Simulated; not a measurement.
# CdS and CdSe: how the bands change down the column

CdS and CdSe in one structure type (P6₃mc), both calculated with the PBE functional. They differ in one element alone, S and Se, which stand in one column of the periodic table. Each panel has its zero at its own valence-band top.

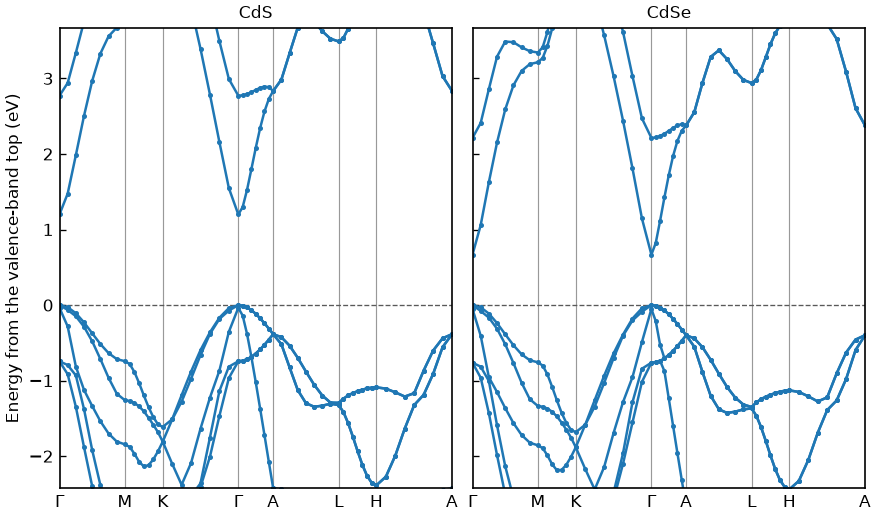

| compound | a (Å) | gap on the path (eV) | kind | valence top | conduction bottom |
| --- | --- | --- | --- | --- | --- |
| CdS | 4.15 | 1.20 | direct | Γ | Γ |
| CdSe | 4.30 | 0.67 | direct | Γ | Γ |

From CdS to CdSe the gap falls, from 1.20 to 0.67 eV. Both gaps are direct on this path. Spin–orbit coupling is left out, which matters most for the heaviest of them.

Measured cost of the runs behind these results (PBE, 4 atoms, cutoff 420 eV), on shared hosts:

| run | formula | k-mesh | dense mesh | hardware | wall time |
| --- | --- | --- | --- | --- | --- |
| relaxation of atoms | CdS | 9×9×4 | – | 2 threads of Intel Xeon Platinum 8488C (Sapphire Rapids) | 11 s |
| SCF, dense-mesh levels and bands, from a saved state | CdS | 9×9×4 | 18×18×10 | 2 threads of Intel Xeon Platinum 8488C (Sapphire Rapids) | 23 s |
| SCF | CdSe | 9×9×6 | – | 4 threads of Arm Neoverse V2 | 6.2 s |
| SCF, dense-mesh levels and bands, from a saved state | CdSe | 9×9×6 | 18×18×8 | 4 threads of Arm Neoverse V2 | 24 s |
